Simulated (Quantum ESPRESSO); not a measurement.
# How AgBr absorbs and reflects light

Wanted: where AgBr starts to absorb, how strongly, and its refractive index. The cell comes from an older database entry, whose edges can differ from later determinations, mostly by under a per cent.

Calculated with Quantum ESPRESSO 7.5; DFT, PBE, plane waves with norm-conserving potentials (PseudoDojo), scalar-relativistic, independent-particle optical response without local fields and without the non-local commutator.

The database entry behind the starting cell differs from later determinations by our own check (about 0.6 % short of the room-temperature cell), so it need not match the best structure at ambient conditions.

**1. The starting structure**

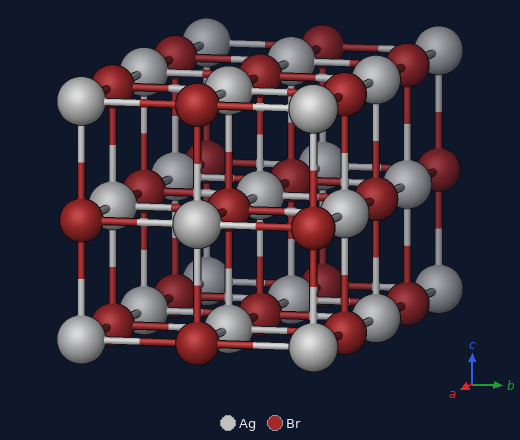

Start, viewed slightly off an axis; silver light grey, bromine red. 2×1×1 cells are drawn. This picture shows the conventional cell, with its axes. Some periodic images of atoms are drawn too.

**2. Ground state**

First the ground state: is it a metal or has it a gap?

This step: DFT, PBE, plane waves with norm-conserving potentials (PseudoDojo), scalar-relativistic, ground state (Quantum ESPRESSO 7.5).

scf.in reads:

```
&control
  calculation = 'scf'
  prefix = 'x'
  outdir = './tmp'
  pseudo_dir = './'
  verbosity = 'high'
/
&system
  ibrav = 0
  nat = 2
  ntyp = 2
  ecutwfc = 90
  occupations = 'smearing'
  smearing = 'fd'
  degauss = 0.003675
  nbnd = 17
/
&electrons
  conv_thr = 1e-09
  electron_maxstep = 100
/
ATOMIC_SPECIES
  Ag 1.0 Ag.upf
  Br 1.0 Br.upf
CELL_PARAMETERS angstrom
  0.000000000000 2.870150000000 2.870150000000
  2.870150000000 0.000000000000 2.870150000000
  2.870150000000 2.870150000000 0.000000000000
ATOMIC_POSITIONS crystal
  Ag 0.000000000000 0.000000000000 0.000000000000
  Br 0.500000000000 0.500000000000 0.500000000000
K_POINTS automatic
  7 7 7 0 0 0
```

On the command line:

```sh
mpirun -n 4 pw.x -nk 4 -in scf.in
```

The program printed:

```text
for quantum simulation of materials; please cite

     using ibrav=0 with symmetry is DISCOURAGED, use correct ibrav instead

     G-vector sticks info
     --------------------
     sticks:   dense  smooth     PW     G-vecs:    dense   smooth      PW
     Sum        1459    1459    421                36685    36685    5769

     Using Slab Decomposition

     bravais-lattice index     =            0
     lattice parameter (alat)  =       7.6704  a.u.
     unit-cell volume          =     319.1100 (a.u.)^3
     number of atoms/cell      =            2
     number of atomic types    =            2
     number of electrons       =        26.00
     number of Kohn-Sham states=           17
     kinetic-energy cutoff     =      90.0000  Ry
     charge density cutoff     =     360.0000  Ry
     scf convergence threshold =      1.0E-09
     mixing beta               =       0.7000
     number of iterations used =            8  plain     mixing
     Exchange-correlation= PBE
                           (   1   4   3   4   0   0   0)

     celldm(1)=   7.670408  celldm(2)=   0.000000  celldm(3)=   0.000000
     celldm(4)=   0.000000  celldm(5)=   0.000000  celldm(6)=   0.000000

     crystal axes: (cart. coord. in units of alat)
               a(1) = (   0.000000   0.707107   0.707107 )
               a(2) = (   0.707107   0.000000   0.707107 )
               a(3) = (   0.707107   0.707107   0.000000 )

     reciprocal axes: (cart. coord. in units 2 pi/alat)
               b(1) = ( -0.707107  0.707107  0.707107 )
               b(2) = (  0.707107 -0.707107  0.707107 )
               b(3) = (  0.707107  0.707107 -0.707107 )

     ./Ag.upf
     Pseudo is Norm-conserving + core correction, Zval = 19.0
     Generated using ONCVPSP code by D. R. Hamann
     Using radial grid of 1538 points,  6 beta functions with:
                l(1) =   0
                l(2) =   0
                l(3) =   1
                l(4) =   1
                l(5) =   2
                l(6) =   2

     ./Br.upf
     Pseudo is Norm-conserving + core correction, Zval =  7.0
     Generated using ONCVPSP code by D. R. Hamann
     Using radial grid of 1098 points,  6 beta functions with:
                l(1) =   0
                l(2) =   0
                l(3) =   1
                l(4) =   1
                l(5) =   2
                l(6) =   2

     atomic species   valence    mass     pseudopotential
     Ag               19.00     1.00000     Ag( 1.00)
     Br                7.00     1.00000     Br( 1.00)

     48 Sym. Ops., with inversion, found

                                    s                        frac. trans.

     [... symmetry matrices left out ...]
   Cartesian axes

     site n.     atom                  positions (alat units)
         1        Ag     tau(   1) = (   0.0000000   0.0000000   0.0000000  )
         2        Br     tau(   2) = (   0.7071068   0.7071068   0.7071068  )

   Crystallographic axes

     site n.     atom                  positions (cryst. coord.)
         1        Ag     tau(   1) = (  0.0000000  0.0000000  0.0000000  )
         2        Br     tau(   2) = (  0.5000000  0.5000000  0.5000000  )

     number of k points=    20  Fermi-Dirac smearing, width (Ry)=  0.0037
                       cart. coord. in units 2pi/alat
        k(    1) = (   0.0000000   0.0000000   0.0000000), wk =   0.0058309
        k(    2) = (   0.1010153   0.1010153  -0.1010153), wk =   0.0466472
        k(    3) = (   0.2020305   0.2020305  -0.2020305), wk =   0.0466472
        k(    4) = (   0.3030458   0.3030458  -0.3030458), wk =   0.0466472
        k(    5) = (   0.2020305  -0.0000000   0.0000000), wk =   0.0349854
        k(    6) = (   0.3030458   0.1010153  -0.1010153), wk =   0.1399417
        k(    7) = (   0.4040610   0.2020305  -0.2020305), wk =   0.1399417
        k(    8) = (  -0.2020305  -0.4040610   0.4040610), wk =   0.1399417
        k(    9) = (  -0.1010153  -0.3030458   0.3030458), wk =   0.1399417
        k(   10) = (  -0.0000000  -0.2020305   0.2020305), wk =   0.0699708
        k(   11) = (   0.4040610  -0.0000000   0.0000000), wk =   0.0349854
        k(   12) = (   0.5050763   0.1010153  -0.1010153), wk =   0.1399417
        k(   13) = (  -0.1010153  -0.5050763   0.5050763), wk =   0.1399417
        k(   14) = (   0.0000000  -0.4040610   0.4040610), wk =   0.0699708
        k(   15) = (   0.6060915  -0.0000000   0.0000000), wk =   0.0349854
        k(   16) = (  -0.0000000  -0.6060915   0.6060915), wk =   0.0699708
[...]
cryst. coord.
[...]
k(   13) = (  -0.0000000   0.2857143  -0.4285714), wk =   0.1399417
        k(   14) = (  -0.0000000   0.2857143  -0.2857143), wk =   0.0699708
        k(   15) = (   0.0000000   0.4285714   0.4285714), wk =   0.0349854
        k(   16) = (   0.0000000   0.4285714  -0.4285714), wk =   0.0699708
        k(   17) = (   0.1428571   0.2857143   0.4285714), wk =   0.1399417
        k(   18) = (   0.1428571   0.2857143  -0.4285714), wk =   0.2798834
        k(   19) = (   0.1428571   0.4285714  -0.4285714), wk =   0.1399417
        k(   20) = (   0.1428571   0.4285714  -0.2857143), wk =   0.1399417

     Dense  grid:    36685 G-vectors     FFT dimensions: (  48,  48,  48)

     Initial potential from superposition of free atoms

     starting charge      25.9995, renormalised to      26.0000
     Starting wfcs are   14 randomized atomic wfcs +    3 random wfcs

     Self-consistent Calculation

     iteration #  1     ecut=    90.00 Ry     beta= 0.70
     Davidson diagonalization with overlap

            59 MiB given to the printing process from OS
            32 MiB allocation reported by mallinfo(arena+hblkhd)
------------------
     ethr =  1.00E-02,  avg # of iterations =  4.0

     Threshold (ethr) on eigenvalues was too large:
     Diagonalizing with lowered threshold

     Davidson diagonalization with overlap

            65 MiB given to the printing process from OS
            35 MiB allocation reported by mallinfo(arena+hblkhd)
------------------
     ethr =  1.02E-04,  avg # of iterations =  3.0

     total energy              =    -341.53828103 Ry
     estimated scf accuracy    <       0.02633376 Ry

     iteration #  2     ecut=    90.00 Ry     beta= 0.70
     Davidson diagonalization with overlap

            76 MiB given to the printing process from OS
            42 MiB allocation reported by mallinfo(arena+hblkhd)
------------------
     ethr =  1.01E-04,  avg # of iterations =  2.0

     total energy              =    -341.54552844 Ry
     estimated scf accuracy    <       0.01996297 Ry

     iteration #  3     ecut=    90.00 Ry     beta= 0.70
     Davidson diagonalization with overlap

            78 MiB given to the printing process from OS
            43 MiB allocation reported by mallinfo(arena+hblkhd)
------------------
     ethr =  7.68E-05,  avg # of iterations =  2.0

     total energy              =    -341.54991005 Ry
     estimated scf accuracy    <       0.00020359 Ry

     iteration #  4     ecut=    90.00 Ry     beta= 0.70
     Davidson diagonalization with overlap

            79 MiB given to the printing process from OS
            44 MiB allocation reported by mallinfo(arena+hblkhd)
------------------
     ethr =  7.83E-07,  avg # of iterations =  2.0

     total energy              =    -341.54996143 Ry
     estimated scf accuracy    <       0.00001895 Ry

     iteration #  5     ecut=    90.00 Ry     beta= 0.70
     Davidson diagonalization with overlap

            80 MiB given to the printing process from OS
            45 MiB allocation reported by mallinfo(arena+hblkhd)
------------------
     ethr =  7.29E-08,  avg # of iterations =  2.0

     total energy              =    -341.54996396 Ry
     estimated scf accuracy    <       0.00000033 Ry

     iteration #  6     ecut=    90.00 Ry     beta= 0.70
     Davidson diagonalization with overlap

            81 MiB given to the printing process from OS
            46 MiB allocation reported by mallinfo(arena+hblkhd)
------------------
     ethr =  1.27E-09,  avg # of iterations =  2.2

     total energy              =    -341.54996405 Ry
     estimated scf accuracy    <       0.00000002 Ry

     iteration #  7     ecut=    90.00 Ry     beta= 0.70
     Davidson diagonalization with overlap

            82 MiB given to the printing process from OS
            48 MiB allocation reported by mallinfo(arena+hblkhd)
------------------
     ethr =  7.24E-11,  avg # of iterations =  2.4

     total energy              =    -341.54996406 Ry
     estimated scf accuracy    <          2.4E-09 Ry

     iteration #  8     ecut=    90.00 Ry     beta= 0.70
     Davidson diagonalization with overlap

            83 MiB given to the printing process from OS
            49 MiB allocation reported by mallinfo(arena+hblkhd)
------------------
     ethr =  9.29E-12,  avg # of iterations =  2.0

     End of self-consistent calculation

          k = 0.0000 0.0000 0.0000 (  4645 PWs)   bands (ev):

   -81.8989 -45.4207 -45.4207 -45.4207  -6.8403   5.4482   5.4482   5.4482
     5.4488   5.4488   6.3117   6.3117   6.3117   8.9163  18.1713  18.1713
    18.1713

     occupation numbers
     1.0000   1.0000   1.0000   1.0000   1.0000   1.0000   1.0000   1.0000
     1.0000   1.0000   1.0000   1.0000   1.0000   0.0035   0.0000   0.0000
     0.0000

          k = 0.1010 0.1010-0.1010 (  4606 PWs)   bands (ev):

   -81.8989 -45.4210 -45.4207 -45.4207  -6.7618   4.9688   4.9698   4.9698
     5.5037   5.5037   5.9369   6.8798   6.8798   9.9599  16.5997  17.6440
    17.6440

     occupation numbers
     1.0000   1.0000   1.0000   1.0000   1.0000   1.0000   1.0000   1.0000
     1.0000   1.0000   1.0000   1.0000   1.0000   0.0000   0.0000   0.0000
     0.0000

          k = 0.2020 0.2020-0.2020 (  4615 PWs)   bands (ev):

   -81.8988 -45.4217 -45.4208 -45.4208  -6.5757   3.8180   4.4143   4.4143
     5.6320   5.6320   5.9606   7.6569   7.6569  11.4355  15.1376  16.1292
    16.1292

     occupation numbers
     1.0000   1.0000   1.0000   1.0000   1.0000   1.0000   1.0000   1.0000
     1.0000   1.0000   1.0000   1.0000   1.0000   0.0000   0.0000   0.0000
     0.0000

     [... further k points left out ...]

     the Fermi energy is     8.6336 ev

!    total energy              =    -341.54996406 Ry
     estimated scf accuracy    <          4.3E-10 Ry
     smearing contrib. (-TS)   =      -0.00000129 Ry
     internal energy E=F+TS    =    -341.54996277 Ry

     The total energy is F=E-TS. E is the sum of the following terms:
     one-electron contribution =    -189.21890711 Ry
     hartree contribution      =     104.42378651 Ry
     xc contribution           =     -56.74162051 Ry
     ewald contribution        =    -200.01322165 Ry

     convergence has been achieved in   8 iterations

     XML data file, charge density, pseudopotentials, collected wavefunctions

                                        0.00s GPU  (     162 calls)

=------------------------------------------------------------------------------=
   JOB DONE.
=------------------------------------------------------------------------------=
```

The job ended after 6.2 s (4 MPI ranks of Arm Neoverse V2, shared host; peak memory 0.08 GiB).

Numbers from this step:

```
total energy           : -341.5 Ry
gap on the k-mesh      : 0.7452 eV
direct gap on the mesh : 2.605 eV
```

There is a gap, 0.75 eV on this mesh (points off the mesh can give less), so no carriers' term is needed.

(Continued in part 2 of 3.)

[Machine, clock, banner and «Message from routine» lines are left out of the logs.]

[Logs are printed without paths, hosts, clocks, repeated set-up lines and the standing remarks that a program may print on its own settings, such as how far it seeks lower states.]

[Hosts, paths, dates, database ids (printed as entryN), source tags and the programs' standing remarks are cut or masked in the printed files.]
